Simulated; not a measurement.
# Magnetic state of Eu from several starts, part 2 of 2

Does Eu prefer parallel or opposed moments?

Plane-wave spin-polarised DFT; first run at PBEsol with U = 6 eV on Eu f; each input names its own settings.

So far, largest site moment (μB): step 2 (start 1: ferro +) 7.18.

The database entry behind the starting cell differs from later determinations by our own check (about 0.5 % long), so it need not match the best structure at ambient conditions.

### Step 3. Order 2, typed as antiferro q=(1/2,1/2,1/2) +− (continued)

Level of this step: PBEsol with U = 6 eV on Eu f; plane-wave spin-polarised DFT, collinear, default PAW files, self-consistent single point.

Site moment by atom:

```csv
atom,site moment (μB)
Eu1,7.04
Eu2,-7.04
```

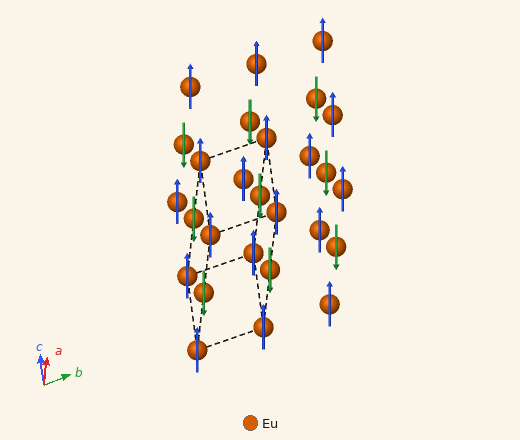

Site moment as arrows, the longest 7.04 μB. Up and down stand for the sign. Arrows give size and sign along the axis of quantisation, drawn up and down the page. The two directions have two colours. 1×2×2 cells are drawn. Some periodic images of atoms are drawn too.

The run ends antiferromagnetic, with moments up to 7.04 μB, 23.8 meV an atom above the first run in free energy.

### Step 4. Run 3 (antiferro q=(0,0,1/2) +−)

The density is converged from the given moments; the state reached depends on that start.

This order needs a doubled cell of 2 atoms.

This run holds the same structure in another cell (a 7.978 → 3.989 Å, b 4.606 → 3.989 Å, c 4.606 → 7.978 Å, α 90.0 → 109.5°, β 54.7 → 109.5°, γ 54.7 → 109.5°).

Contents of input.yaml:

```yaml
crystal:
  lattice:
    - [-2.303, 2.303, 2.303]
    - [2.303, -2.303, 2.303]
    - [4.606, 4.606, -4.606]
  atoms:
    - { symbol: Eu, position: [0.0, 0.0, 0.0], spin: 7.0 }
    - { symbol: Eu, position: [0.0, 0.0, 0.5], spin: -7.0 }
magnetization:
  spin_polarized: true
kpoints:
  mp_grid: { grid: [10, 10, 5] }
hamiltonian:
  xc: pbesol
  hubbard: { sites: [{ species: Eu, l: f, u_eff: 6.0 }] }
scf:
  occupations: { method: fermi_dirac, width: 0.1 }
  lower_state_search: "off"
checkpoint:
  write: ground.run
  compress: false
  write_wavefunctions: false
  write_every: 100000
```

Command:

```sh
dft run input.yaml --threads 4 --pin off --max-ram 8192MiB --backend cpu --events-out ev --progress --plain --runs-dir out
```

Numbers of over 12 decimals in the logs are rounded to 6 here.

The program printed:

```text
[...]
Crystal: 2 atoms, lattice volume = 97.717 Å³
Basis set: ecut = 420 eV, 1921 PW (Γ)
Bands: 29, of which v1, the nominal top of the filled ones, is band 17 counted from 1 (16 counted from 0)
Symmetry: 8 space group operations
[...]
k-points: 93 of 500
[...]
Starting moments: Σ|m| = 14 μB on 2 of 2 sites
[...]
k-point 0 ↑: bands = [... 13 lower, 4.7332, 4.7533, 4.7859, 6.3655, 8.3684, 8.3904, 9.7372, 9.7685, ... 9 higher]
  k-point 1 ↑: bands = [... 13 lower, 4.7315, 4.7541, 4.7858, 6.0726, 8.3678, 8.4594, 9.6996, 9.8342, ... 9 higher]
  k-point 2 ↑: bands = [... 13 lower, 4.7289, 4.7552, 4.7856, 5.3568, 8.5963, 8.6020, 9.3708, 9.5942, ... 9 higher]
  k-point 92 ↓: bands = [... 13 lower, 4.7667, 4.7703, 6.8872, 7.4319, 7.5245, 7.8271, 9.1683, 9.5535, ... 9 higher]
Occupation matrices written to <dir>
[key lines of the parts left out:]
SCF converged after 14 iterations (12 of them on 29 bands)
Magnetization: 0.0000 μB (17.0000 up, 17.0000 down)
Free energy (F): -17328.357595 eV
Fermi energy:    7.472512 eV
```

Run time: 8.6 s. Hardware: 4 threads of Arm Neoverse V2, shared host; peak memory 0.71 GiB.

Site moment by atom:

```csv
atom,site moment (μB)
Eu1,7.10
Eu2,-7.10
```

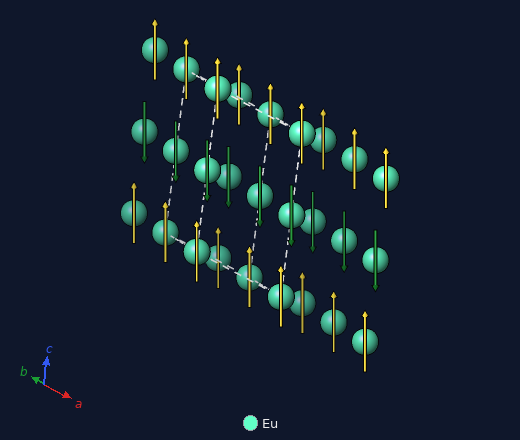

Site moment as arrows, the longest 7.10 μB. Up and down stand for the sign. Arrows give size and sign along the axis of quantisation, drawn up and down the page. The two directions have two colours. 2×2×1 cells are drawn. Some periodic images of atoms are drawn too.

The run ends antiferromagnetic, with moments up to 7.10 μB, 9.18 meV an atom above the first run in free energy.

### Step 5. The states side by side

Lowest of the starts tried; no proof of the ground state. Ranking, by row:

```csv
typed order,final state,order kept,energy over the lowest (meV an atom),energy (meV a magnetic atom),largest moment (μB),net moment (μB a cell),atoms
ferro +,ferromagnetic,yes,0,0,7.177,7.432,1
"antiferro q=(0,0,1/2) +-",antiferromagnetic,yes,9.176,9.176,7.1,0,2
"antiferro q=(1/2,1/2,1/2) +-",antiferromagnetic,yes,23.83,23.83,7.037,0,2
```

### Step 6. Check by the couplings

Couplings from a run on the lowest state (constrained moments), the nearest shells, then any above a tenth of the largest J:

```
 pair  distance (Å)  mean J (meV)  range within the shell (meV)
Eu–Eu          3.99          3.45                             0
Eu–Eu          4.61          1.56                             0
Eu–Eu          6.51        -0.772                             0
Eu–Eu          7.64        -0.277                             0
Eu–Eu          7.98        -0.602                             0
Eu–Eu          9.21        0.0085                             0
Eu–Eu         10.04        -0.189                             0
Eu–Eu         10.30       -0.0522                             0
```

With E = −Σ J e·e over ordered pairs, summed pair by pair out to 11.28 Å, the orders cost (meV a magnetic atom):

| typed order | self-consistent | from the couplings |
| --- | --- | --- |
| ferro + | 0.0 | 0.0 |
| antiferro q=(0,0,1/2) +- | 9.2 | 14.4 |
| antiferro q=(1/2,1/2,1/2) +- | 23.8 | 32.9 |

### Step 7. Results

```yaml
lowest_state_found: ferromagnetic (typed ferro +)
largest_site_moment_in_that_state: 7.18 μB
net_moment_a_cell_in_that_state: 7.43 μB
next_state: antiferromagnetic, 9.18 meV a magnetic atom higher
```

In words: Of the runs that finished, the ferromagnetic state from the start «ferro +» lies lowest, with moments up to 7.18 μB, 9.2 meV a magnetic atom below the next, an antiferromagnetic state. The moments on Eu change by no more than 2 % between the orders, so they keep their size. A coupling run on the lowest state with moments reads a negative rotation (-14 meV a cell at q = (0.10, 0.20, -0.20) of its cell, a point of a coarse mesh), so another order, collinear or not, may lie lower; for orders in the ranking the self-consistent energies outweigh this reading. The couplings rank the orders as the self-consistent runs do; the largest miss is 9.05 meV, on an order at 23.8 meV. These are free energies at a smearing of 0.1 eV; extrapolated to zero width the step to the next state is 3.83 meV a magnetic atom.

**Limits.** Only free energies at a smearing of 0.1 eV are compared; with states at the Fermi level the differences shift at zero width. Only 3 distinct collinear end states were compared; further patterns, canted and longer-period orders are not in the ranking. The cell is a database entry; whether it is the phase that this substance takes at low temperature was not checked, so the results belong to this structure alone. The program's own search for lower states was off in the run that this rests on. The 4f shell is half filled, so it carries no orbital moment to first order.

[Logs and program files are shortened in this print: banners, set-up blocks, solver, clock and traceback lines can be left out without a mark of their own.]

[Logs are printed without paths, hosts, clocks, repeated set-up lines and the standing remarks that a program may print on its own settings, such as how far it seeks lower states.]

[Hosts, paths, dates, database ids (printed as entryN), source tags and the programs' standing remarks are cut or masked in the printed files.]

[Where a cell is said to come from a database of computed structures, the database is the Materials Project.]
